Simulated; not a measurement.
# Run report: MoS2, single-point calculation (part 1 of 3)

The run: single-point calculation of MoS2 (R-3m, 3 atoms in the cell). Method and program: DFT PBE+U, scalar-relativistic, plane waves, PAW, Ueff = 8 eV on Mo atom 1 d, spin-polarised.

The structure derives from an entry of the Crystallography Open Database. It belongs to a series of runs on one base structure; here: natural orbitals of the symmetric run, filled by rank.

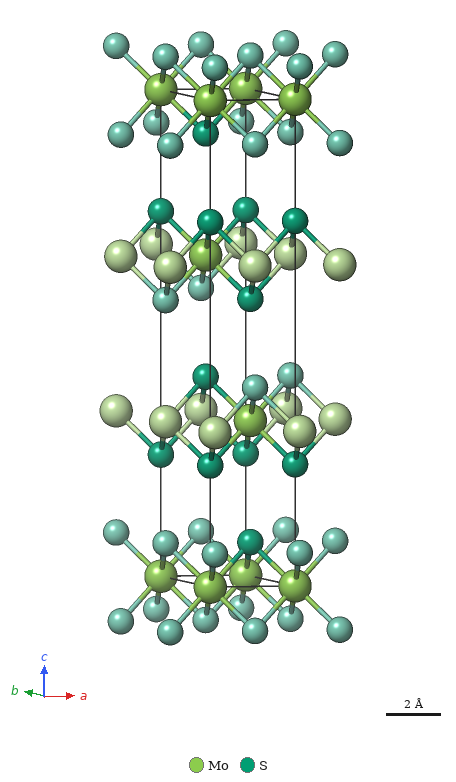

*The input geometry (ball-and-stick view of the cell 3 times as large as that of the calculation, set on its symmetry axes, seen at an oblique angle; neighbours outside the cell are drawn fainter). An atom can appear more than once, as a periodic image.*

Near neighbours in the periodic cell (some may lie outside the picture): Mo has 6 S at 2.39 Å; S has 3 Mo at 2.39 Å.

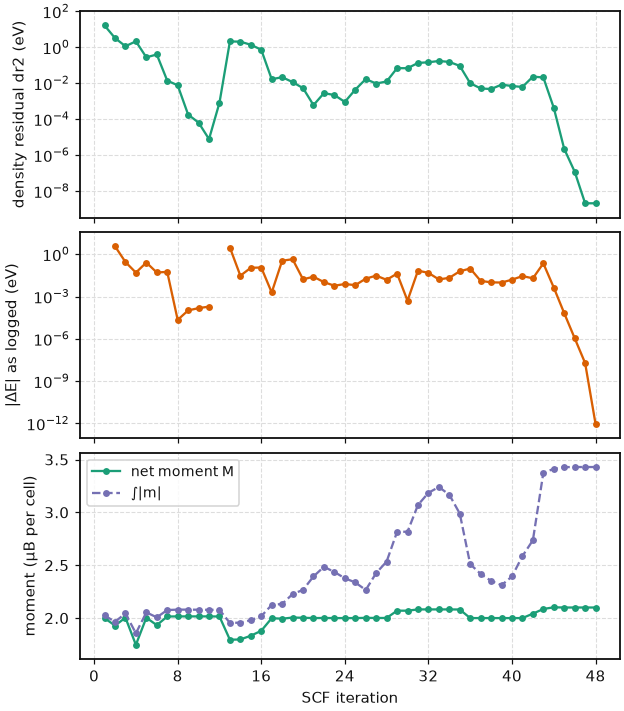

*Convergence of the self-consistent field: density residual dr2, size of the energy change and magnetic moment against the SCF iteration.*

The residual falls unevenly and jumps up by a factor of two or more 7 times on the way down. The net moment goes from 2.0 to 2.1 μB per cell.

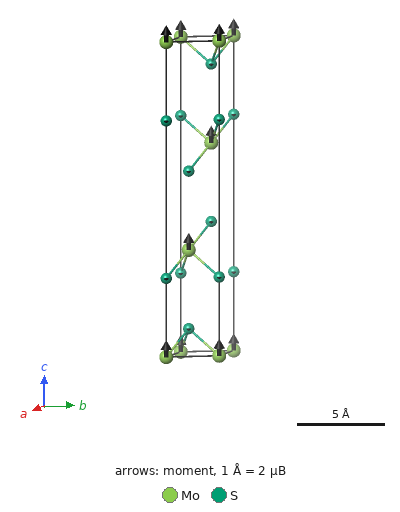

*Magnetic moments of the sites as black arrows (ball-and-stick view of the cell 3 times as large as that of the calculation, set on its symmetry axes, seen at an oblique angle); small moments hardly show. The run is collinear, so the axis drawn is arbitrary.*

Site moments: Mo1 (1.98 μB); S2, S3 (−0.27 μB). They are counted near the atoms and needn't add up to the moment of the cell. Atoms are counted from 1 in the order of the input.

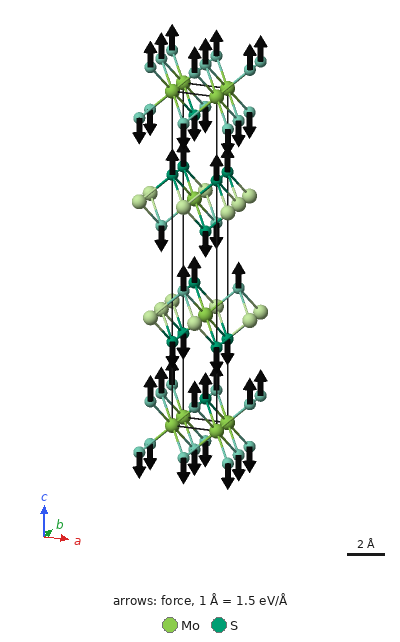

*Forces on the atoms as black arrows (ball-and-stick view of the cell 3 times as large as that of the calculation, set on its symmetry axes, seen slightly off an axis; neighbours outside the cell are drawn fainter).*

The largest act on S2, S3 (2.19 eV/Å). Atoms are counted from 1 in the order of the input and aren't labelled in the picture. The geometry is not a stationary point of this energy.

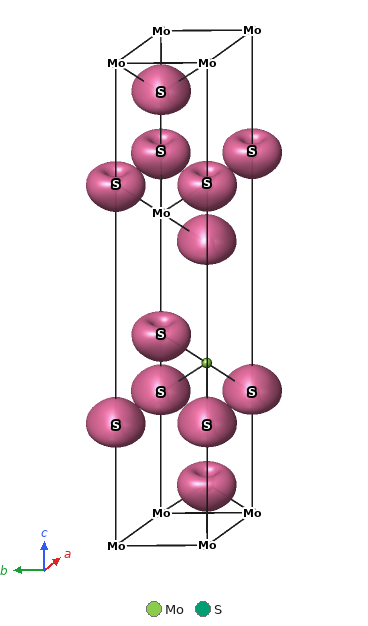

*Isosurfaces of the spin density at +0.04 (teal) and −0.04 e/Å³ (pink), seen at an oblique angle. Sticks mark near contacts. The outline is the cell set on symmetry axes.*

The cell of the calculation (3 atoms) carries 2.1 μB net. Core electrons are frozen (PAW), so the fields are smoothed inside the atomic spheres.

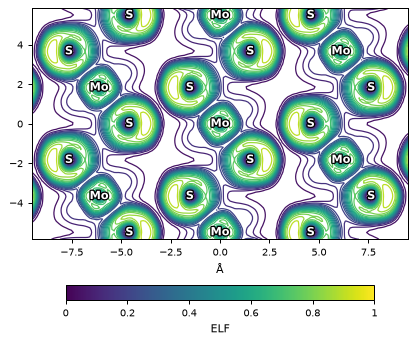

*Electron localisation function on the (110) plane of the conventional cell.*

Mo–S (2.39 Å): the ELF is about 0.40 at the midpoint. The strong features right at Mo lie inside the PAW spheres (semicore, d or f shells) and say nothing about bonding.

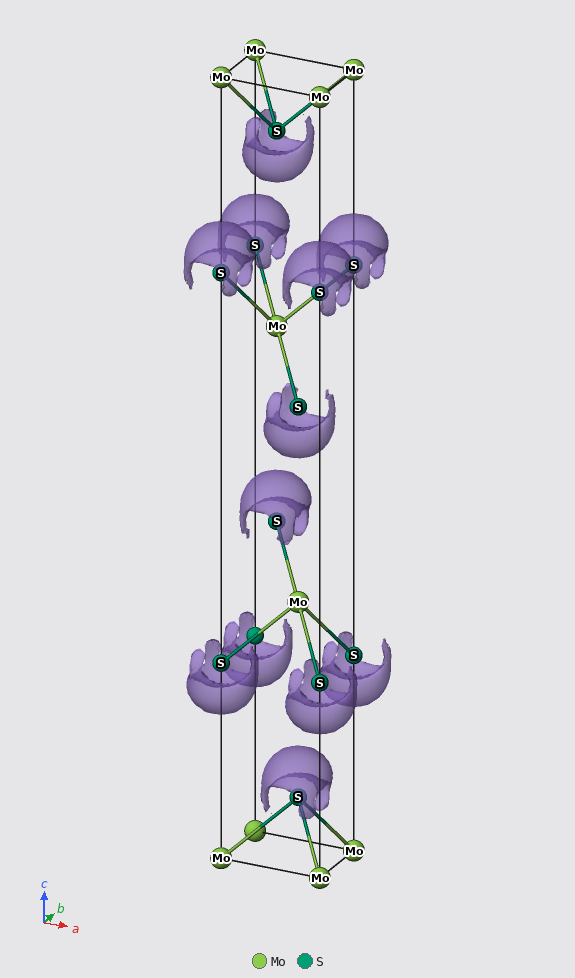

*Isosurface of the electron localisation function at 0.85 (purple), seen slightly off an axis. Core shells and regions of very low density are left out. Sticks mark near contacts. The outline is the cell set on symmetry axes.*

Profiles from the grid: Mo–S (2.39 Å): the ELF is about 0.40 at the midpoint.

The input that produced these results follows, with the program's output.

**Input**
```yaml
crystal:
  lattice:
    - [1.58550029, 0.91538902, 6.11499825]
    - [-1.58550029, 0.91538902, 6.11499825]
    - [0.0, -1.83077804, 6.11499825]
  atoms:
    - { symbol: Mo, position: [0.0, 0.0, 0.0], spin: 2.0 }
    - { symbol: S, position: [0.75, 0.75, 0.75] }
    - { symbol: S, position: [0.25, 0.25, 0.25] }
basis:
  ecutwfc: 420
  ecutrho_ratio: 4
kpoints:
  mp_grid: { grid: [7, 7, 7] }
hamiltonian:
  xc: pbe
  hubbard:
    sites:
      - { site: 0, l: d, u_eff: 8.0, starting_ns: [{ spin: up, occupation_matrix: s0up }, { spin: down, occupation_matrix: s0down }] }
    occupation_matrices:
      s0up:
        matrix:
          - [0.02, 0.0, 0.0, 0.0, 0.0]
          - [0.0, 0.24618, 0.0, 0.0, 0.40461]
          - [0.0, 0.0, 0.24688, 0.40505, 0.0]
          - [0.0, 0.0, 0.40505, 0.74312, 0.0]
          - [0.0, 0.40461, 0.0, 0.0, 0.74382]
      s0down:
        matrix:
          - [0.02, 0.0, 0.0, 0.0, 0.0]
          - [0.0, 0.02, 0.0, 0.0, 0.0]
          - [0.0, 0.0, 0.02, 0.0, 0.0]
          - [0.0, 0.0, 0.0, 0.02, 0.0]
          - [0.0, 0.0, 0.0, 0.0, 0.02]
    ns_hold: { iters: 10 }
scf:
  occupations: { method: gaussian, width: 0.05 }
  lower_state_search: "off"
  max_iter: 150
output:
  forces: true
  stress: true
  eigenvalues: true
  populations: true
  hubbard: { sites: [{ site: 0, l: d }] }
  write_density: true
  write_potential: true
  elf: true
  volumetric_format: npy
magnetization:
  spin_polarized: true
```

Run as:
```bash
dft run input.yaml --threads 2 --pin off --max-ram 3072MiB --backend cpu --events-out ev --progress --plain --runs-dir out
```

**Log**
```
Warning: crystal.symmetry: narrowed to the stabiliser of the occupation matrices — unitary ops 12 → 4; lowered by the specified shell (site 0, l: d); largest admitted image defect 2.2e-16, smallest excluded 5.3e-4 — at a rounding scale rather than a splitting's, so precision (not physics) most likely lowered the group: (i) a fixed point transcribed at too few decimals — re-emit the block at full precision (to 7 decimals or more, rounded to nearest) from a symmetrised source (a converged report's `n_mat` / `n_mat_spinor`) (of a frozen-density pass: in the run whose state it reads); (ii) an ideal-frame block (an integer orbital projector, an idealised texture) on a cell whose axes stand turned off the Cartesian frame, by the skew part of `crystal.lattice` components quoted to fewer than ~8 significant digits (a pasted vc-relax cell, a converted CIF) or by a rigid turn of the whole cell — no re-emission of the block helps: idealise the lattice (type its vectors, and each `position_ang` with them, on the ideal axes at full precision, or, with the positions in fractional coordinates, give it by lengths and angles where the standard orientation, in which the cell is then laid, is the block's frame; more digits alone cure only the first) (of a frozen-density pass: in the run whose state it reads); (iii) or the lowering is deliberate and this small, and then it is physics — the group the occupation matrices admit
basis.fft_grid_basis auto: the FFT boxes are laid along the combinations [[1, -1, 0], [0, 1, 0], [0, -1, 1]] of the cell's own vectors, 3.171, 6.383 and 3.171 Å long. The dense box has 24×45×24 points. Along the cell's own vectors, as sized, it would have 45×45×45, 3.52 times as many. Of the 12 symmetry operations that the crystal satisfies within crystal.symmetry.tolerance (time reversal apart; of a slab, those that keep its plane) the dense box along the cell's own vectors carries 12, and the one as laid loses 8 of those. basis.fft_grid_basis: typed keeps the cell's own vectors: state it where this run's energies or levels are differenced outside the engine with another run's, or held beside a run that keeps those vectors. Those combinations have planes normal to reciprocal vector 3, as the cell's own vectors have. Each planar average written beside output.write_density, output.write_potential has a row for each plane of the box: 24. The volumetric files lie along those combinations, not along the cell's own vectors: a cube or XSF file states them, and fields.json those of NumPy files.
Mo: projections on atomic orbitals take those of the free atom [Ar 3d10] 4s2 4p6 4d5 5s1, of charge +0.00 (hamiltonian.pseudopotentials.projection_atoms); the dataset's partial waves leave at most 6.0e-6 of an orbital's norm unspanned inside its sphere
S: projections on atomic orbitals take those of the free atom [Ne] 3s2 3p4, of charge +0.00 (hamiltonian.pseudopotentials.projection_atoms); the dataset's partial waves leave at most 1.6e-7 of an orbital's norm unspanned inside its sphere
Engine: dft, aarch64-unknown-linux-gnu
Pseudopotentials: kind: paw
Pseudopotential: Mo, paw, valence charge 14, recommended cutoff 420 eV (normal), Mo.paw
Pseudopotential: S, paw, valence charge 6, recommended cutoff 420 eV (normal), S.paw
Functional definition: PBE
  parameter kappa = 0.804
  parameter beta = 0.06672455060314922
  exchange = pbe_x(kappa = kappa, mu = beta*pi^2/3)
  correlation = pbe_c(beta = beta)
Crystal: 3 atoms, lattice volume = 53.250 Å³
Basis set: ecut = 420 eV, 1023 PW (Γ), FFT grids on a1−a2, a2, −a2+a3, exchange–correlation on 48×90×48 points (8 copies of the dense FFT grid, shifted against one another)
Bands: 18, of which v1, the nominal top of the filled ones, is band 13 counted from 1 (12 counted from 0)
Symmetry: 4 space group operations
k-points: 100 of 343
Non-local potential: Mo, projectors of the file, l = 0: 3, l = 1: 2, l = 2: 2, l = 3: 1
Non-local potential: S, projectors of the file, l = 0: 2, l = 1: 2, l = 2: 2
PAW form: soft (Blöchl's): semilocal exchange-correlation on the pseudo side does not see the compensation charge
PAW one-centre angular grid: Mo, 590 points (default); XC on 64 Gauss nodes
PAW one-centre angular grid: S, 110 points (default); XC on 64 Gauss nodes
Initial density: superposition of atomic densities (chi_scale 0.1, normalization cell)
Starting moments: Σ|m| = 2 μB on 1 of 3 sites
Initial wavefunctions: pseudopotential atomic-orbital guess
Functional: x = pbe(κ = 0.804, μ = 0.2195149727645171), c = pbe(β = 0.06672455060314922)
```

Timing: the run behind this (3 atoms in its input) needed 59 s of wall time on 2 threads of Arm Neoverse V2, with a peak memory of 0.69 GiB. The host was shared, and the program was a development build.
